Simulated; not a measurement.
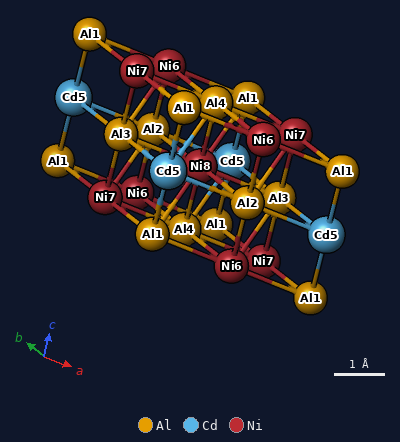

**Figure 1.** The structure as given in the input (ball-and-stick view of the cell of the calculation, seen at an oblique angle; atoms are numbered from 1 in the order of the input).

Al4CdNi3: single-point calculation

The run: single-point calculation of Al4CdNi3 (8 atoms in the cell). Method and program: DFT, PBE, plane waves, PAW, spin-polarised.

The structure derives from a Materials Project entry. Some settings of this run were made unusual or wrong on purpose. Figures and captions count atoms from 1; the log counts them from 0 in places.

**Input**
```yaml
crystal:
  lattice:
    - [2.9725074, 0.0, -2.11829677]
    - [-2.9725074, 0.0, -2.11829677]
    - [0.0, 2.9725074, 2.11829677]
  atoms:
    - { symbol: Al, position: [0.0, 0.0, 0.0] }
    - { symbol: Al, position: [0.5, 0.0, 0.5] }
    - { symbol: Al, position: [0.0, 0.5, 0.5] }
    - { symbol: Al, position: [0.5, 0.5, 0.0] }
    - { symbol: Cd, position: [0.0, 0.0, 0.5] }
    - { symbol: Ni, position: [0.5, 0.0, 0.0], spin: 2.0 }
    - { symbol: Ni, position: [0.0, 0.5, 0.0], spin: 2.0 }
    - { symbol: Ni, position: [0.5, 0.5, 0.5], spin: 2.0 }
basis:
  ecutwfc: 420
kpoints:
  mp_grid: { grid: [8, 8, 8] }
hamiltonian:
  xc: pbe
scf:
  occupations: { method: gaussian, width: 0.1 }
  max_iter: 100
output:
  forces: true
  eigenvalues: true
  stress: true
magnetization:
  spin_polarized: true
```

Machine: 1 thread of Arm Neoverse V2, 112 GiB of memory available, shared host.

Launched with:
```bash
dft run input.yaml --threads 1 --pin off --max-ram 2560MiB --backend cpu --events-out ev --progress --plain --runs-dir out
```

**Output**
```
Engine: dft, aarch64-unknown-linux-gnu
Pseudopotentials: kind: paw
Pseudopotential: Al, paw, valence charge 3, recommended cutoff 420 eV (normal), Al.paw
Pseudopotential: Cd, paw, valence charge 20, recommended cutoff 420 eV (normal), Cd.paw
Pseudopotential: Ni, paw, valence charge 18, recommended cutoff 420 eV (normal), Ni.paw
Functional definition: PBE
  parameter kappa = 0.804
  parameter beta = 0.06672455060314922
  exchange = pbe_x(kappa = kappa, mu = beta*pi^2/3)
  correlation = pbe_c(beta = beta)
Crystal: 8 atoms, lattice volume = 37.434 Å³
Basis set: ecut = 420 eV, 691 PW (Γ), exchange–correlation on 50×50×50 points (8 copies of the dense FFT grid, shifted against one another)
Bands: 56, of which v1, the nominal top of the filled ones, is band 43 counted from 1 (42 counted from 0)
Symmetry: 16 space group operations
Space group: I4/mmm (ITA 139), of the structure as read, at distance tolerance 3.3e-5 Å
Magnetic group: BNS 139.531 (UNI 1191), of the structure as read, at distance tolerance 3.3e-5 Å
k-points: 59 of 512
Non-local potential: Al, projectors of the file, l = 0: 2, l = 1: 2, l = 2: 1
Non-local potential: Cd, projectors of the file, l = 0: 3, l = 1: 2, l = 2: 2, l = 3: 1
Non-local potential: Ni, projectors of the file, l = 0: 3, l = 1: 2, l = 2: 3, l = 3: 1
PAW form: soft (Blöchl's): semilocal exchange-correlation on the pseudo side does not see the compensation charge
PAW one-centre angular grid: Al, 110 points (default); XC on 64 Gauss nodes
PAW one-centre angular grid: Cd, 590 points (default); XC on 64 Gauss nodes
PAW one-centre angular grid: Ni, 590 points (default); XC on 64 Gauss nodes
Initial density: superposition of atomic densities (chi_scale 0.1, normalization cell)
Starting moments: Σ|m| = 6 μB on 3 of 8 sites
Initial wavefunctions: pseudopotential atomic-orbital guess
Functional: x = pbe(κ = 0.804, μ = 0.2195149727645171), c = pbe(β = 0.06672455060314922)
SCF iter   1: F=—  HF=-27757.889085 eV  |F-HF|=—  |Δ(HF+E_count)|=         —  Δρ=3.55e-1 (↑3.55e-1 ↓1.51e-1)  dr2=2.10e1  dr2_m=1.69e1  M=0.746 μB ∫|m|=0.988 μB  β_m=0.30  ethr=3.10e-3  ⟨swp⟩=15.5  Hψ=43069  notcnv=0  defer=40
Mixer restart at iter 1: flushing history
preconditioner: auto → Kerker (q_TF=auto, 3.134 Å⁻¹)  [metal: Δε(μ)=0.034 eV  Ē_g=17.917 eV  σ=0.100 eV  W_gap=0.19  n_scr=18 (ndim 8)  ℏωp=44.6 eV  f_vac=0.000  D(μ)=2.06/eV (n_scr^D=18)]
spin=Collinear: Kerker preconditioning applied to the charge; magnetization (m = ρ↑ − ρ↓) channel mixes plain (no charge-response kernel on spin).
SCF iter   2: F=—  HF=-27765.583482 eV  |F-HF|=—  |Δ(HF+E_count)|=    7.69e0  Δρ=2.75e-1 (↑1.38e-1 ↓2.75e-1)  dr2=1.33e1  dr2_m=1.28e1  M=0.077 μB ∫|m|=0.292 μB  β_m=0.45  ethr=3.10e-3  ⟨swp⟩=4.7  Hψ=15167  notcnv=1  defer=693
SCF iter   3: F=—  HF=-27788.716068 eV  |F-HF|=—  |Δ(HF+E_count)|=    2.31e1  Δρ=1.24e-1 (↑1.14e-1 ↓1.24e-1)  dr2=3.72e0  dr2_m=4.14e0  M=0.074 μB ∫|m|=0.179 μB  β_m=0.66  ethr=3.10e-3  ⟨swp⟩=5.6  Hψ=15702  notcnv=0  defer=739
SCF iter   4: F=—  HF=-27803.703853 eV  |F-HF|=—  |Δ(HF+E_count)|=    1.50e1  Δρ=4.03e-2 (↑4.01e-2 ↓4.03e-2)  dr2=2.22e0  dr2_m=3.38e-4  M=-0.000 μB ∫|m|=0.008 μB  β_m=0.68  ethr=3.10e-3  ⟨swp⟩=4.9  Hψ=12980  notcnv=0  defer=773
SCF iter   5: F=—  HF=-27803.208615 eV  |F-HF|=—  |Δ(HF+E_count)|=   4.95e-1  Δρ=1.97e-2 (↑1.27e-2 ↓1.97e-2)  dr2=4.22e-1  dr2_m=6.34e-3  M=0.002 μB ∫|m|=0.012 μB  β_m=0.76  ethr=2.59e-3  ⟨swp⟩=4.4  Hψ=8642  notcnv=0  defer=768
SCF iter   6: F=—  HF=-27803.119556 eV  |F-HF|=—  |Δ(HF+E_count)|=   8.91e-2  Δρ=9.99e-3 (↑9.99e-3 ↓9.85e-3)  dr2=7.27e-2  dr2_m=2.72e-5  M=0.000 μB ∫|m|=0.002 μB  β_m=0.75  ethr=4.90e-4  ⟨swp⟩=4.8  Hψ=12109  notcnv=0  defer=748
SCF iter   7: F=—  HF=-27803.115772 eV  |F-HF|=—  |Δ(HF+E_count)|=   3.78e-3  Δρ=8.71e-3 (↑7.38e-3 ↓8.71e-3)  dr2=5.13e-2  dr2_m=2.60e-4  M=-0.000 μB ∫|m|=0.002 μB  β_m=0.67  ethr=8.45e-5  ⟨swp⟩=2.9  Hψ=11436  notcnv=0  defer=743
SCF iter   8: F=—  HF=-27803.105478 eV  |F-HF|=—  |Δ(HF+E_count)|=   1.03e-2  Δρ=3.76e-3 (↑1.46e-3 ↓3.76e-3)  dr2=5.64e-3  dr2_m=5.35e-4  M=-0.001 μB ∫|m|=0.002 μB  β_m=0.77  ethr=5.96e-5  ⟨swp⟩=2.4  Hψ=9140  notcnv=0  defer=743
SCF iter   9: F=—  HF=-27803.105245 eV  |F-HF|=—  |Δ(HF+E_count)|=   2.33e-4  Δρ=8.65e-4 (↑3.11e-4 ↓8.65e-4)  dr2=3.18e-4  dr2_m=3.81e-5  M=-0.000 μB ∫|m|=0.001 μB  β_m=0.89  ethr=6.55e-6  ⟨swp⟩=2.7  Hψ=9613  notcnv=0  defer=743
SCF iter  10: F=—  HF=-27803.105352 eV  |F-HF|=—  |Δ(HF+E_count)|=   1.06e-4  Δρ=1.74e-4 (↑1.68e-4 ↓1.74e-4)  dr2=2.65e-5  dr2_m=1.19e-8  M=-0.000 μB ∫|m|=0.000 μB  β_m=0.94  ethr=3.69e-7  ⟨swp⟩=4.0  Hψ=11117  notcnv=0  defer=743
SCF iter  11: F=—  HF=-27803.105354 eV  |F-HF|=—  |Δ(HF+E_count)|=   2.21e-6  Δρ=3.27e-5 (↑3.27e-5 ↓2.92e-5)  dr2=8.37e-7  dr2_m=1.75e-9  M=-0.000 μB ∫|m|=0.000 μB  β_m=0.89  ethr=3.08e-8  ⟨swp⟩=4.0  Hψ=12002  notcnv=0  defer=743
SCF iter  12: F=—  HF=-27803.105355 eV  |F-HF|=—  |Δ(HF+E_count)|=   1.07e-6  Δρ=9.29e-6 (↑8.10e-6 ↓9.29e-6)  dr2=6.48e-8  dr2_m=1.68e-10  M=0.000 μB ∫|m|=0.000 μB  β_m=0.92  ethr=9.73e-10  ⟨swp⟩=5.9  Hψ=15110  notcnv=0  defer=743
SCF iter  13: F=-27803.105355 eV  HF=-27803.105355 eV  |F-HF|=4.91e-8  |Δ(HF+E_count)|=   1.43e-7  Δρ=7.54e-6 (↑7.41e-6 ↓7.54e-6)  dr2=4.89e-8  dr2_m=2.45e-12  M=0.000 μB ∫|m|=0.000 μB  ethr=7.54e-11  ⟨swp⟩=37.5  Hψ=70704  notcnv=0
SCF 1 converged in 13 iterations: F = -27803.105355 eV  dr2 = 4.89e-8
  greatest PAW one-centre occupation: 1.019 electrons in one spin orbital (limit 2), on the Ni atom at site 5 (counted from 0), in its partial waves of l = 2
```

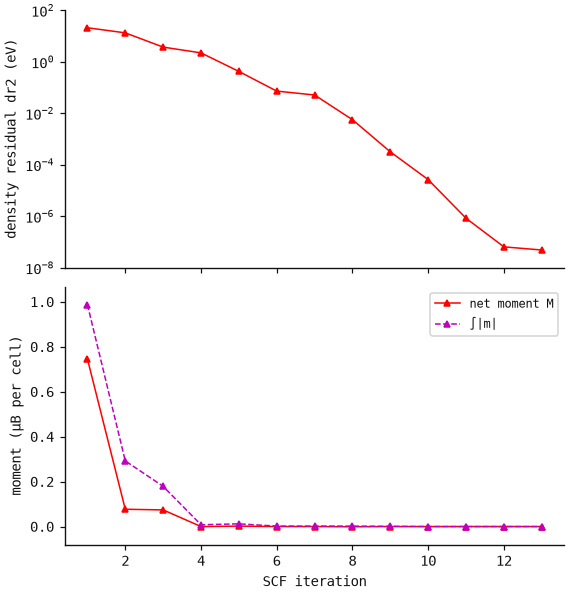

**Figure 2.** Convergence of the self-consistent field: density residual dr2 and magnetic moment against the SCF iteration. The residual falls at every step. The net moment goes from 0.7 to 0.0 μB per cell, and ∫|m| falls to zero.

```
WARN: the starting moments were not kept: the SCF closed with an absolute magnetisation of 7.4e-7 μB, where they sum to 6 μB in size (3 sites). That is at most 0.1 of that sum. Measured as dr2_m measures the in/out step, that magnetisation stands 2.0e-13 eV from none, at or under the dr2_threshold of 1.0e-7 eV: it is no larger than a step whose dr2_m would equal this threshold. The system may hold no moment; this SCF shows only that its start led to no more than that. To try another start: raise the starting moments (crystal.atoms[].spin, magnetization.per_species, magnetization.initial_magnetization, or on a non-collinear deck that types none of these the spinor_matrix: blocks that start its atoms; where the total moment is fixed, keep their sum and leave initial_magnetization as it is; typed ones take the place of any that the run laid by itself, positive ones on a crystal's lanthanoids without a Hubbard term where scf.initial_density.shell_occupations: [] is typed) or, if the notice of its spin-set hold's release reads "site moments contracting" or "site moments show no strong build", lengthen the hold (scf.mixing.spin_hold: { on: { confirm: 4 } }). Each may lead to a state that holds a moment. A second SCF, from the converged charge density, with the starting moments and any scf.initial_density.shell_occupations laid on it anew, would have followed, and was not run: the deck does not ask for one (magnetization.retry_lost_moments is false, the default). To let it run, set magnetization.retry_lost_moments: true and run the deck again, where that key's refused combinations let it; where memory then withholds it, that run's warning says so.
SCF converged after 13 iterations
Magnetization: 0.0000 μB (43.0000 up, 43.0000 down)
Absolute magnetization: 0.0000 μB (∫|ρ↑−ρ↓|, with the PAW one-centre terms)
Spin contamination: 0.0000 ħ² per cell (⟨S²⟩ above its minimum at these occupations)
Per-site moments (μB) at R_I (Å): [(-6.287441685457226e-10, 0.7528261024558403), (-6.287440527996053e-10, 0.7528261024558403), (-6.287441142671043e-10, 0.7528261024558403), (-6.287441542265964e-10, 0.7528261024558401), (3.8578095287077424e-10, 0.7528261024558401), (-1.392613733278438e-8, 0.7528261024558403), (-1.3926137741453769e-8, 0.7528261024558403), (1.5228772253774206e-7, 0.7528261024558403)]
Free energy (F): -27803.105355 eV
Harris-Foulkes:  -27803.105355 eV  (|F-HF|=4.91e-8)
Internal energy: -27803.101825 eV  (E = F + TS)
E sigma→0 (E₀):  -27803.103590 eV
Entropy (-TS):   -0.003530 eV (-0.441 meV/atom)
Fermi energy:    45.386130 eV
--- Per-component energies (eV) ---
  E_band       = 689.374839
  E_kinetic    = 1760.198635
  E_local      = -10273.199907  (includes V_loc(G=0)·N_el)
  E_nonlocal   = 2106.577410
  E_hartree    = 5036.397209
  E_xc         = -686.540723
  E_vxc        = -790.403103  (∫ρ·V_xc dr)
  E_paw        = -10895.326107  (= ΣΔE_a)
  E_vpaw       = -2186.588240  (= ΣTr[D̂ρ^β])
  E_aug_tail   = 0.001737  (compensation charges beyond the density's cutoff)
  E_ewald      = -14851.210080
  E_smearing   = -0.003530  (= −TS)
  E_closure    = -0.000000  (closes the sum)
  Σ components = -27803.105355   (vs F -27803.105355, Δ=0.00e0)
--- Forces (eV/Å), atoms counted from 1 ---
  atom   1  Al     0.00000000     0.00000000    -0.00000000
  atom   2  Al    -0.00000000     0.00000000     0.00000000
  atom   3  Al     0.00000000     0.00000000     0.00000000
  atom   4  Al     0.00000000     0.00000000    -0.00000000
  atom   5  Cd     0.00000000    -0.00000000     0.00000000
  atom   6  Ni     0.00000000     0.00000000     0.00000000
  atom   7  Ni     0.00000000    -0.00000000     0.00000000
  atom   8  Ni     0.00000000    -0.00000000     0.00000000
  max |Σ_I F_I| component: 4.44e-29 eV/Å
--- Stress (GPa, compression-positive) ---
     1408.889011       0.000000       0.000000
        0.000000    1408.889011       0.000000
        0.000000      -0.000000    1401.750009
  P = ⅓ Tr σ = 1406.5093 GPa (14065.093 kbar)
--- Band table (eV; the first three rows and the last of 118) ---
  k-point 0 ↑: bands = ["-67.3020", "-63.5452", "-63.5096", "-63.4951", "-28.8045", "-28.8045", "-28.7973", "-24.4638", "-24.4638", "-24.4439", "-24.3626", "-24.3626", "-24.3490", "-23.7720", "-23.7438", "-23.7438", "23.2337", "23.3129", "23.3172", "23.3172", "23.4828", "23.4972", "32.3214", "32.3518", "32.3659", "32.7463", "32.7463", "32.7671", "36.0649", "36.0649", "36.0844", "37.6788", "37.7806", "37.7806", "37.9926", "38.0487", "38.0487", "38.1016", "38.1016", "38.1210", "38.8395", "38.9243", "40.8859", "47.6825", "48.0431", "48.1462", "52.2423", "52.2423", "52.4015", "53.7168", "54.1664", "54.1664", "54.5145", "54.5305", "62.9978", "63.9262"]
  k-point 1 ↑: bands = ["-67.2977", "-63.5430", "-63.5068", "-63.4951", "-28.8095", "-28.8049", "-28.7965", "-24.4489", "-24.4425", "-24.4384", "-24.3789", "-24.3767", "-24.3511", "-23.7768", "-23.7742", "-23.7734", "23.3555", "23.3881", "23.4495", "23.5030", "23.6209", "23.6231", "32.1785", "32.3876", "32.4970", "32.5644", "32.7159", "32.8111", "35.4760", "35.7774", "35.8276", "36.6584", "37.0487", "37.5161", "37.7932", "37.8214", "37.9088", "38.1067", "38.2950", "38.5034", "39.5964", "40.3150", "41.3889", "48.0258", "48.2789", "48.5553", "52.0039", "52.1629", "52.2622", "52.3130", "52.8226", "54.0138", "55.3594", "56.8135", "62.4759", "62.7701"]
  k-point 2 ↑: bands = ["-67.2872", "-63.5375", "-63.4998", "-63.4951", "-28.8232", "-28.8216", "-28.7771", "-24.4609", "-24.4220", "-24.4106", "-24.3752", "-24.3653", "-24.3562", "-23.8684", "-23.8565", "-23.7795", "23.4492", "23.5482", "23.6998", "23.7912", "23.9896", "24.5558", "31.3247", "32.0605", "32.3975", "32.8321", "32.9835", "33.1286", "34.2738", "35.2435", "35.5707", "35.6311", "36.0360", "36.5912", "37.3746", "37.5799", "37.5877", "37.6992", "39.0262", "39.1581", "40.5900", "41.8920", "42.5360", "49.0958", "49.2075", "49.4428", "49.8339", "51.3774", "51.9595", "52.0360", "52.5263", "54.8683", "55.5503", "58.8445", "60.5580", "61.0722"]
  k-point 58 ↓: bands = ["-67.2443", "-63.5245", "-63.5204", "-63.4328", "-28.9096", "-28.9096", "-28.9033", "-24.5441", "-24.5441", "-24.5267", "-24.3784", "-24.3784", "-24.3632", "-23.7963", "-23.7666", "-23.7666", "23.5046", "23.5135", "24.1575", "24.1739", "24.1739", "28.0192", "31.1346", "31.1487", "32.0692", "32.2067", "32.2067", "33.5594", "33.5597", "33.5597", "33.7206", "36.1919", "36.1919", "36.2282", "38.4574", "38.4574", "38.5083", "39.1777", "39.2753", "42.3785", "42.5489", "42.6121", "44.3055", "44.4503", "44.4503", "47.8676", "47.8676", "47.8935", "54.5078", "54.5078", "54.6388", "56.5095", "56.6480", "56.8301", "56.8301", "57.2833"]
```

**What the run reported**

```json
{"quantity": "outcome", "value": "converged"}
{"quantity": "space group (tolerance 0.01 Å)", "value": "I4/mmm (139)"}
{"quantity": "electrons treated", "value": "86"}
{"quantity": "free energy", "value": "−27803.1054 eV"}
{"quantity": "Fermi energy", "value": "45.386 eV"}
{"quantity": "gap on the k-point mesh", "value": "none (metallic)"}
{"quantity": "net moment of the cell", "value": "0.00 μB"}
{"quantity": "integrated absolute moment", "value": "0.00 μB"}
{"quantity": "pressure", "value": "1406.51 GPa"}
{"quantity": "largest force (length of the vector)", "value": "under 0.001 eV/Å"}
{"quantity": "wall time", "value": "36 s"}
{"quantity": "peak memory", "value": "0.49 GiB"}
```

The input was spoiled on purpose: a lattice far too small (`crystal.lattice`). The atoms are squeezed together and the pressure is enormous. The program still converged, but the numbers can't be taken as results for the intended system. The program warns: some starting moments were not kept.
